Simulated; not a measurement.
# V_N (site 1) in Si3N4 (P6_3/m): charge-transition levels and formation energies, part 2 of 2

Charge states of V_N (site 1) in Si3N4 (P6_3/m), set against the band edges. Model: a cell of 126 host atoms with 1 N taken out.

Place-levels on PBEsol runs: charge-transition levels and formation energies with image-charge correction and potential alignment at the atomic sites; PAW set soft_1.

So far: The structure; The runs of each charge state.

### Step 3. Levels against the band edges, PBEsol

A charged cell interacts with its images and the background, and its potential has another zero than the host's. place-levels removes the first by a point-charge model, screened by the static dielectric constant since the ions have relaxed around the charge, and the second by comparing potentials at atoms far from the defect.

The host is a run of the defect-free crystal in the same cutoffs, grids and k-points, so that basis and sampling errors cancel in part in the differences. Its band edges come from a run of the primitive cell that searches the zone for them. The host is run in a cell of 42 atoms on a matching mesh. Chemical potentials are energies per atom of N (N2 molecule), run with the same functional and cutoff.

levels.point.yaml reads:

```yaml
host:
  run: host.point.run
  levels_from: { run: edges.point.run }
states: [q0_M1.point.run, qp1.point.run, qp2_M1.point.run, qp3.point.run, qp3_M2.point.run]
geometry_from:
  q0_M1.point.run: q0_M1.relax.run
  qp1.point.run: qp1.relax.run
  qp2_M1.point.run: qp2_M1.relax.run
  qp3.point.run: qp3.relax_smeared.run
  qp3_M2.point.run: qp3_M2.relax.run
  host.point.run: host.relax.run
chemical_potentials:
  "N":
    energy: -378.476431
    dataset: "<sha256 of the dataset>"
epsilon: [4.29, 4.29, 4.37]
static_epsilon: [8.29, 8.29, 8.25]
vertical:
  - { from: qp1.point.run, to: qp1.point_neutral.run }
  - { from: qp2_M1.point.run, to: qp2_M1.point_neutral.run }
  - { from: qp3.point.run, to: qp3.point_neutral.run }
  - { from: qp3_M2.point.run, to: qp3_M2.point_neutral.run }
```

Run with:

```bash
$ dft place-levels levels.point.yaml -- --threads 4 --pin off --max-ram 15073MiB
```

Output:

```text
[... repeated set-up lines and file paths are left out, and long positions are rounded to six places ...]
(+3/+2) 0.000 eV above the valence edge (-0.914 eV without the band-filling correction), 4.360 eV under the conduction edge
(+2/+1) 0.000 eV above the valence edge (-0.612 eV without the band-filling correction), 4.360 eV under the conduction edge
(+1/0) 1.613 eV above the valence edge, 2.748 eV under the conduction edge
formation energy of charge +3: +3.601 eV with the Fermi level at the valence edge
formation energy of charge +2: +3.601 eV with the Fermi level at the valence edge
formation energy of charge +1: +3.601 eV with the Fermi level at the valence edge
formation energy of charge 0: +5.214 eV with the Fermi level at the valence edge
vertical +1 to 0: no energy, since no alignment is typed
  the change from vertical[0].from (qp1.point.run) to vertical[0].to (qp1.point_neutral.run): by its potential at epsilon [4.29, 4.29, 4.37] it stands at 0.576 0.475 0.583, with an rms radius of about 2.3 Å (1.0 1.0 1.7 Å across the planes of the cell's [...]
vertical +2 to 0: no energy, since no alignment is typed
  the change from vertical[1].from (qp2_M1.point.run) to vertical[1].to (qp2_M1.point_neutral.run): by its potential at epsilon [4.29, 4.29, 4.37] it stands at 0.587 0.460 0.583, with an rms radius of about 4.3 Å (2.4 2.5 2.4 Å across the planes of the cell's [...]
vertical +3 to 0: no energy, since no alignment is typed
  the change from vertical[2].from (qp3.point.run) to vertical[2].to (qp3.point_neutral.run): by its potential at epsilon [4.29, 4.29, 4.37] it stands at 0.589 0.453 0.584, with an rms radius of about 5.1 Å (3.0 3.0 2.8 Å across the planes of the cell's [...]
vertical +3 to 0: no energy, since no alignment is typed
  the change from vertical[3].from (qp3_M2.point.run) to vertical[3].to (qp3_M2.point_neutral.run): by its potential at epsilon [4.29, 4.29, 4.37] it stands at 0.593 0.446 0.584, with an rms radius of about 5.2 Å (3.0 3.1 2.8 Å across the planes of the cell's [...]
  edges by pbesol of host.levels_from (edges.point.run), its mesh sampled to repeats of 28.67 Å (the valence edge +0.127 eV and the conduction edge -0.318 eV from those of the host's own run), gap 4.360 eV; the host is sampled to repeats of 26.02 Å
  the defect's cells are sampled to repeats of 26.02 Å, like sampling
  charge +3: -60604.6914 eV with its correction of +1.164 eV, at epsilon [8.29, 8.29, 8.25], aligned at sites: -0.2768 eV, mean over 93 atomic sites at or beyond 4.30 Å from the host's site at [0.5747, 0.4520, 0.5833] by the defect at [0.5764, 0.4532, [...]
  states[3] (qp3.point.run): levels filled in part (TS 0.011 eV): its energy is of no whole electron's
  charge +2: -60596.9311 eV with its correction of +0.524 eV, at epsilon [8.29, 8.29, 8.25], aligned at sites: -0.1814 eV, mean over 93 atomic sites at or beyond 4.30 Å from the host's site at [0.5747, 0.4520, 0.5833] by the defect at [0.5764, 0.4532, [...]
  states[2] (qp2_M1.point.run): levels filled in part (TS 0.006 eV): its energy is of no whole electron's
  charge +1: -60588.8689 eV with its correction of +0.137 eV, at epsilon [8.29, 8.29, 8.25], aligned at sites: -0.0848 eV, mean over 93 atomic sites at or beyond 4.30 Å from the host's site at [0.5747, 0.4520, 0.5833] by the defect at [0.5764, 0.4532, [...]
  charge 0: +0.000 eV for its dipole among its images, +0.000 omitted
  charge +3: states[4] (qp3_M2.point.run) stands 0.049 eV higher, with a moment of 2.00 μB against 0.00
  states[4] (qp3_M2.point.run): levels filled in part (TS 0.005 eV): its energy is of no whole electron's
  of states[3] (qp3.point.run): it parts from the run at its places by a charge that spreads by about 2.8 Å along one vector (1.5 Å or more is wide), by its potential at epsilon [4.29, 4.29, 4.37], taken for that of held ions (one typed too small widens it), [...]
  of states[2] (qp2_M1.point.run): it parts from the run at its places by a charge that spreads by about 2.4 Å along one vector (1.5 Å or more is wide), by its potential at epsilon [4.29, 4.29, 4.37], taken for that of held ions (one typed too small widens [...]
  of states[1] (qp1.point.run): it parts from the run at its places by a charge that spreads by about 1.7 Å along one vector (1.5 Å or more is wide), by its potential at epsilon [4.29, 4.29, 4.37], taken for that of held ions (one typed too small widens it), [...]
  of states[0] (q0_M1.point.run): stability_check_not_made
  of states[4] (qp3_M2.point.run): it parts from the run at its places by a charge that spreads by about 2.8 Å along one vector (1.5 Å or more is wide), by its potential at epsilon [4.29, 4.29, 4.37], taken for that of held ions (one typed too small widens [...]
  of vertical[0].from (qp1.point.run): its displacements don't fall off away from the defect: farther atoms stand 0.014 Å off the host's places. [...]
  of vertical[0].to (qp1.point_neutral.run): its displacements don't fall off away from the defect: farther atoms stand 0.014 Å off the host's places. [...]
  vertical[1].from (qp2_M1.point.run): levels filled in part (TS 0.006 eV): its energy is of no whole electron's
  of vertical[1].from (qp2_M1.point.run): its displacements don't fall off away from the defect: farther atoms stand 0.014 Å off the host's places. [...]
  of vertical[1].to (qp2_M1.point_neutral.run): its displacements don't fall off away from the defect: farther atoms stand 0.014 Å off the host's places. [...]
  vertical[2].from (qp3.point.run): levels filled in part (TS 0.011 eV): its energy is of no whole electron's
  of vertical[2].from (qp3.point.run): its displacements don't fall off away from the defect: farther atoms stand 0.014 Å off the host's places. [...]
  of vertical[2].to (qp3.point_neutral.run): its displacements don't fall off away from the defect: farther atoms stand 0.014 Å off the host's places. [...]
  vertical[3].from (qp3_M2.point.run): levels filled in part (TS 0.005 eV): its energy is of no whole electron's
  of vertical[3].from (qp3_M2.point.run): its displacements don't fall off away from the defect: farther atoms stand 0.014 Å off the host's places. [...]
  of vertical[3].to (qp3_M2.point_neutral.run): its displacements don't fall off away from the defect: farther atoms stand 0.014 Å off the host's places. [...]
```

Elapsed: 0.71 s, on 4 threads of Arm Neoverse V2, shared host.

Levels between the charges placed, in eV above the valence top:

|  | gap (eV) | (+3/+2) | (+2/+1) | (+1/0) |
| --- | --- | --- | --- | --- |
| PBEsol | 4.36 | 0.00 | 0.00 | 1.61 |

Corrections by state:

```csv
charge,moment (μB),image terms and alignment (eV),band filling (eV),ε used,"over the lowest of its charge, as the program ranks them, band filling apart (eV)"
+3,0.0,1.164,-1.526,"principal values (8.25, 8.29, 8.29)",0.000
+2,1.0,0.524,-0.612,"principal values (8.25, 8.29, 8.29)",0.000
+1,0.0,0.137,-,"principal values (8.25, 8.29, 8.29)",0.000
0,1.0,0.000,-,-,0.000
+3,2.0,1.152,-,"principal values (8.25, 8.29, 8.29)",0.049
```

The charged structures listed were also run neutral, and place-levels reads from each pair, by the potential or the spins, how wide the charge is by which they differ; that can be the carrier of either run.

```
charge  rms radius (Å)  spread where it is widest against the cell (Å)  wide from (Å)  reading
    +3             5.1                                            2.82           1.49     wide
    +2             4.3                                            2.45           1.49     wide
    +1             2.3                                            1.73           1.49     wide
```

The neutral runs of these pairs need not share the spin of the lowest neutral state, and very wide values only mean spread over the cell.

From the program's caveats on the states, each cut to its opening words:

- charge +3, +3 (2 μB): it parts from the run at its places by a charge that spreads by about 2.8 Å along one vector (1.5 Å or more is wide), by its potential at epsilon [4.29, 4.29, [...]
- charge +3: a band-filling correction moves a carrier to the host's band edge, which changes its energy by -1.526 eV
- charge +3: its alignment with the host at atomic sites is doubtful: the mean over the far sites moves by +0.1582 eV from their farther parts to their nearer, more than [...]
- charge +3, +2 (1 μB), +1, +3 (2 μB): its displacements don't fall off away from the defect: farther atoms stand 0.014 Å off the host's places
- charge +2 (1 μB): it parts from the run at its places by a charge that spreads by about 2.4 Å along one vector (1.5 Å or more is wide), by its potential at epsilon [4.29, 4.29, [...]
- charge +2 (1 μB): a band-filling correction moves a carrier to the host's band edge, which changes its energy by -0.612 eV
- charge +2 (1 μB): its alignment with the host at atomic sites is doubtful: the mean over the far sites moves by +0.0880 eV from their farther parts to their nearer, more than [...]
- charge +2 (1 μB): its moments are held at its close (magnetization.spin_locking), by a field of 0.020 eV a Bohr magneton, and its energy and levels are of the state that this [...]
- charge +1: it parts from the run at its places by a charge that spreads by about 1.7 Å along one vector (1.5 Å or more is wide), by its potential at epsilon [4.29, 4.29, [...]
- charge 0 (1 μB): flagged: stability check not made
- charge +3 (2 μB): its alignment with the host at atomic sites is doubtful: the mean over the far sites moves by +0.1635 eV from their farther parts to their nearer, more than [...]
- charge +3 (2 μB): its moments are held at its close (magnetization.spin_locking), by a field of 0.055 eV a Bohr magneton, and its energy and levels are of the state that this [...]

The host's formation energy from the elements is -1.201 eV per atom at this strain; it sets how far the chemical potentials can move.

Limit set by the element alone; other compounds of these elements are not counted. Chemical potentials from the elements' reference states: N 0.00 eV, Si -2.80 eV. Formation energies (N-rich), with the Fermi level at the valence top and at the conduction bottom (gap 4.36 eV):

| charge | at valence top (eV) | at conduction bottom (eV) | correction included (eV) |
| --- | --- | --- | --- |
| +3 | 3.60 | 16.68 | -0.36 |
| +2 | 3.60 | 12.32 | -0.09 |
| +1 | 3.60 | 7.96 | 0.14 |
| 0 | 5.21 | 5.21 | 0.00 |

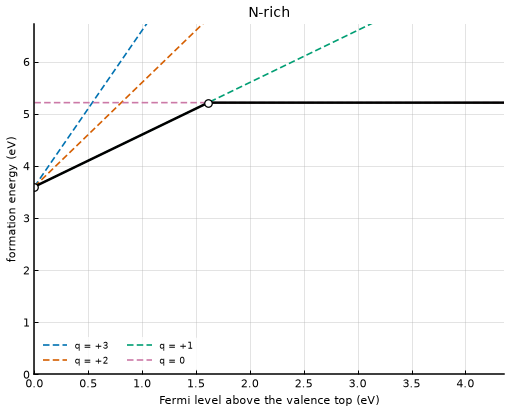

Formation energy against Fermi level; the thick line follows the lowest charge state and circles mark the transition levels.

Limit set by the element alone; other compounds of these elements are not counted. Chemical potentials from the elements' reference states: Si 0.00 eV, N -2.10 eV. Formation energy by charge state (Si-rich; gap 4.36 eV):

```csv
charge,at valence top (eV),at conduction bottom (eV),correction included (eV)
+3,1.50,14.58,-0.36
+2,1.50,10.22,-0.09
+1,1.50,5.86,0.14
0,3.11,3.11,0.00
```

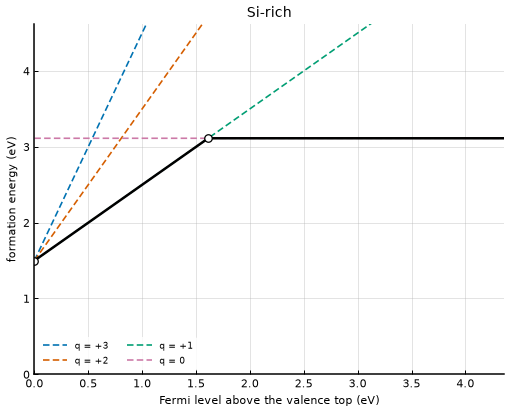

Formation energy against Fermi level; the thick line follows the lowest charge state and circles mark the transition levels.

The charge transition levels (eV, zero at the valence-band top of the host):

```csv
,conduction bottom,valence top
V_N1,4.36,0.00
```

|  | level | energy (eV) |
| --- | --- | --- |
| V_N1 | (+3/+2) | 0.00 |
| V_N1 | (+2/+1) | 0.00 |
| V_N1 | (+1/0) | 1.61 |

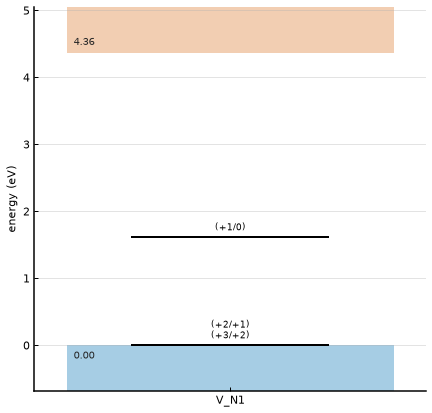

Charge transition levels. Shaded: valence and conduction bands.

### Step 4. Outcome

| Item | Value |
| --- | --- |
| gap of the host | 4.36 eV (PBEsol) |
| level (plus 3/plus 2) | 0.00 eV above the valence top (-0.91 eV above the valence top without the band-filling term) |
| level (plus 2/plus 1) | 0.00 eV above the valence top (-0.61 eV above the valence top without the band-filling term) |
| level (plus 1/0) | 1.61 eV above the valence top |
| lowest of the charges placed, just above the valence top (0.02 eV) | +1 |
| lowest of the charges placed, just below the conduction bottom (0.02 eV) | 0 |
| lowest formation energy at mid-gap of the charges run, N-rich | 5.21 eV |
| lowest formation energy at mid-gap of the charges run, Si-rich | 3.11 eV |

What this shows: Of the charges placed (0, +1, +2 and +3), the lowest changes at 1.61 eV (+1/0) above the valence top, in a gap of 4.36 eV. Charges below 0 were not placed, so these runs say nothing of levels that involve them. States placed: +3 at 0 μB and 2 μB; +2 at 1 μB; +1 at 0 μB; 0 at 1 μB. Other spin states or structures, where not listed, weren't placed. The program finds carriers beyond a band edge of the host and adds a band-filling term at charge +2 (-0.61 eV) and +3 (-1.53 eV); steps to such a charge show no bound level, and a defect level inside a band would be read the same way. The program doubts the alignment of potentials for at least one state, a sign that the cell is small. What this leaves open: the images are only 8.6 Å apart; PBEsol makes the gap too small and tends to spread out bound carriers; where a gas molecule sets a chemical potential or the host's formation energy, its binding is uncorrected; force components of up to 0.14 eV/Å remain in a run at the final settings.

[Logs are printed without paths, hosts, clocks, repeated set-up lines and the standing remarks that a program may print on its own settings, such as how far it seeks lower states.]

[Hosts, paths, dates, database ids (printed as entryN), source tags and the programs' standing remarks are cut or masked in the printed files.]

[Where a table of states has a column of steps, it counts the stored structures, which are thinned; the runs took as many ionic steps or more.]

[A defect's name tells the site on which it was built; relaxed atoms can leave that site.]

[For some hosts the program warned that the k-mesh of the response run may be too coarse for force constants and the static dielectric constant; such warnings are not shown here.]
